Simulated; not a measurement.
**GaP: 6 runs along one coordinate**

System: GaP (P6₃mc, 4 atoms in the cell).
Method: DFT PBEsol, scalar-relativistic, plane waves, PAW, PAW set soft_1, no spin polarisation.

The 6 runs differ only in the geometry, by an even scaling of the cell at fixed fractional positions. The structure derives from a Materials Project entry.

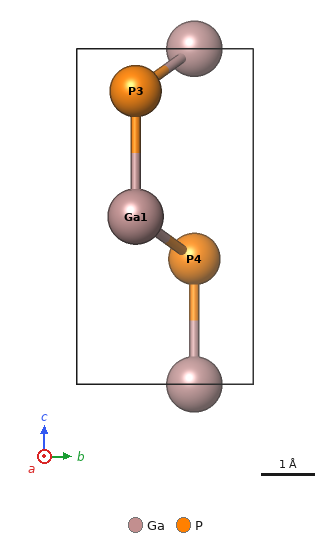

Figure 1. The structure of run 4 (ball-and-stick view of the cell of the calculation, along the a axis; atoms are numbered from 1 in the order of the input).

## Input of run 4
```yaml
crystal:
  lattice:
    - [3.8649458234, 0.0, 0.0]
    - [-1.9324729117, 3.3471412674, 0.0]
    - [0.0, 0.0, 6.3712430184]
  atoms:
    - { symbol: Ga, position: [0.6666666667, 0.3333333333, 0.5000605431] }
    - { symbol: Ga, position: [0.3333333333, 0.6666666667, 6.05431e-05] }
    - { symbol: P, position: [0.6666666667, 0.3333333333, 0.8739394569] }
    - { symbol: P, position: [0.3333333333, 0.6666666667, 0.3739394569] }
basis:
  ecutwfc: 420
kpoints:
  mp_grid: { grid: [9, 9, 4] }
hamiltonian:
  xc: pbesol
  pseudopotentials: { kind: paw, paw: { folder: soft_1 } }
scf:
  occupations: { method: gaussian, width: 0.05 }
output:
  forces: true
  stress: true
  eigenvalues: true
```

Command:
```bash
dft run input.yaml --threads 1 --pin off --max-ram 2048MiB --backend cpu --events-out ev --progress --plain --runs-dir out
```

Run 3 differs from it as follows:
```diff
-    - [3.8649458234, 0.0, 0.0]
-    - [-1.9324729117, 3.3471412674, 0.0]
-    - [0.0, 0.0, 6.3712430184]
+    - [3.8013158515, 0.0, 0.0]
+    - [-1.9006579257, 3.2920360953, 0.0]
+    - [0.0, 0.0, 6.2663509882]
```

## Results, with one run withheld

```tsv
run	volume per atom (Å³)	free energy per atom, from the lowest run given (meV)	pressure (GPa)	gap on the mesh (eV)
1	18.631	29.48	7.62	1.31
2	19.110	10.97	4.80	1.35
3	19.604	?	?	?
4	20.605	0.00	−1.99	1.23
5	21.125	9.39	−3.77	1.17
6	21.646	24.23	−5.31	1.11
```

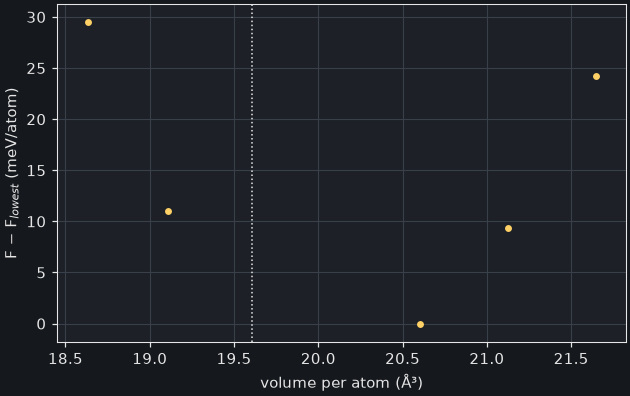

Figure 2. Free energy per atom of the runs given; the dotted line marks run 3.

What should run 3 give?

A cubic polynomial in V^(−2/3) (the Birch–Murnaghan form), fitted to the 5 runs given, misses them by at most 0.01 meV per atom. With x = V^(−2/3) − 0.13497 Å⁻², it reads F = −3.1462 − 387.66 x + 6.5284e+05 x² + 1.217e+06 x³ (meV per atom). At run 3 it gives 0.20 meV per atom, and the run itself gives 0.21. The slope of the fit gives a pressure −dF/dV of 2.24 GPa there, and the run prints 2.24 GPa. The fit has its minimum at 20.101 Å³ per atom, where V d²F/dV² gives 84.8 GPa. Cell shape and fractional positions are held, so this is the stiffness under even scaling; the relaxed bulk modulus wasn't computed. The gap on the mesh lies between 1.11 eV (run 6) and 1.35 eV (run 2); run 3 has 1.35 eV. These are gaps of this functional on this mesh, which can miss the band edges; they aren't the measured gap.

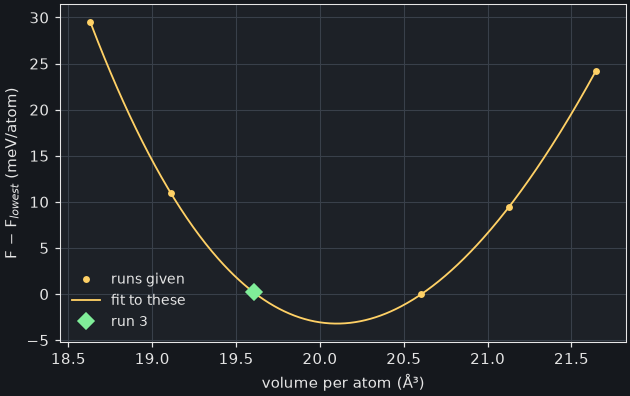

Figure 3. The fit and the withheld run.

## Output, shortened to warnings, some set-up lines, iterations and results (run 3)
```
Warning: [file] the record states the generating functional pbe (its physics header spells it `PBE`), which answers neither for hamiltonian.xc's functional nor for the pbesol family's — results may be inconsistent (PPs are generated against a specific XC)
Warning: [file] the record states the generating functional pbe (its physics header spells it `PBE`), which answers neither for hamiltonian.xc's functional nor for the pbesol family's — results may be inconsistent (PPs are generated against a specific XC)
Basis set: ecut = 420 eV, 1521 PW (Γ), exchange–correlation on 54×54×90 points (8 copies of the dense FFT grid, shifted against one another)
Symmetry: 12 space group operations
k-points: 36 of 324 (time reversal used)
Initial density: superposition of atomic densities (chi_scale 0.1, normalization cell, long waves kept (reshape's long-wave potential 0.00 eV rms))
[...]
SCF iter   1: F=—  HF=-8968.408909 eV  |F-HF|=—  |Δ(HF+E_count)|=         —  Δρ=4.59e-2  dr2=1.30e0  ethr=3.10e-3  ⟨swp⟩=6.9  Hψ=4197  notcnv=0
SCF iter   2: F=—  HF=-8968.154300 eV  |F-HF|=—  |Δ(HF+E_count)|=   2.55e-1  Δρ=2.65e-2  dr2=3.89e-1  ethr=3.10e-3  ⟨swp⟩=2.0  Hψ=1224  notcnv=0
SCF iter   3: F=—  HF=-8968.093917 eV  |F-HF|=—  |Δ(HF+E_count)|=   6.04e-2  Δρ=5.48e-3  dr2=2.23e-2  ethr=1.08e-3  ⟨swp⟩=2.0  Hψ=1477  notcnv=0
SCF iter   4: F=—  HF=-8968.074176 eV  |F-HF|=—  |Δ(HF+E_count)|=   1.97e-2  Δρ=2.03e-3  dr2=5.17e-3  ethr=6.19e-5  ⟨swp⟩=2.0  Hψ=1584  notcnv=0
SCF iter   5: F=—  HF=-8968.074442 eV  |F-HF|=—  |Δ(HF+E_count)|=   2.67e-4  Δρ=8.90e-4  dr2=6.98e-4  ethr=1.44e-5  ⟨swp⟩=2.2  Hψ=1457  notcnv=0
SCF iter   6: F=—  HF=-8968.075081 eV  |F-HF|=—  |Δ(HF+E_count)|=   6.38e-4  Δρ=1.12e-4  dr2=1.34e-5  ethr=1.94e-6  ⟨swp⟩=2.9  Hψ=1423  notcnv=0
SCF iter   7: F=—  HF=-8968.075106 eV  |F-HF|=—  |Δ(HF+E_count)|=   2.50e-5  Δρ=3.40e-5  dr2=7.68e-7  ethr=3.73e-8  ⟨swp⟩=2.8  Hψ=1542  notcnv=0
SCF iter   8: F=-8968.075108 eV  HF=-8968.075108 eV  |F-HF|=3.95e-8  |Δ(HF+E_count)|=   1.75e-6  Δρ=5.55e-6  dr2=2.65e-8  ethr=2.78e-10  ⟨swp⟩=7.9  Hψ=4030  notcnv=0
SCF 1 converged in 8 iterations: F = -8968.075108 eV  dr2 = 2.65e-8
SCF converged after 8 iterations
Free energy (F): -8968.075108 eV
Harris-Foulkes:  -8968.075108 eV  (|F-HF|=3.95e-8)
Internal energy: -8968.075108 eV  (E = F + TS)
E sigma→0 (E₀):  -8968.075108 eV
Fermi energy:    8.172880 eV
--- Per-component energies (eV) ---
  E_band       = -109.369047
  E_kinetic    = 363.393501
  E_local      = -3315.834068  (includes V_loc(G=0)·N_el)
  E_nonlocal   = -118.055833
  E_hartree    = 2014.156088
  E_xc         = -271.199474
  E_vxc        = -235.843585  (∫ρ·V_xc dr)
  E_paw        = -4991.540475  (= ΣΔE_a)
  E_vpaw       = -831.340486  (= ΣTr[D̂ρ^β])
  E_aug_tail   = -0.000399  (compensation charges beyond the density's cutoff)
  E_ewald      = -2650.812599
  E_core_change = 1.818150  (= ΣΔE_core)
  E_smearing   = -0.000000  (= −TS)
  E_closure    = -0.000000  (closes the sum)
  Σ components = -8968.075108   (vs F -8968.075108, Δ=0.00e0)
--- Forces (eV/Å), atoms counted from 1 ---
  atom   1  Ga     0.00000000     0.00000000     0.00867344
  atom   2  Ga    -0.00000000    -0.00000000     0.00867344
  atom   3  P     -0.00000000     0.00000000    -0.00868106
  atom   4  P      0.00000000     0.00000000    -0.00868106
  max |Σ_I F_I| component: 1.52e-5 eV/Å
--- Stress (GPa, compression-positive) ---
        2.238917       0.000000       0.000000
       -0.000000       2.238917       0.000000
        0.000000       0.000000       2.256727
  P = ⅓ Tr σ = 2.2449 GPa (22.449 kbar)
```

The program warns: the PAW datasets were made with another functional.

Cost: 6 timed runs behind this (PBEsol single point; inputs of 4 atoms) took 12 to 13 s of wall time each (median 12 s), on one thread of Arm Neoverse N1. The hosts were shared with other jobs. The program was a development build.
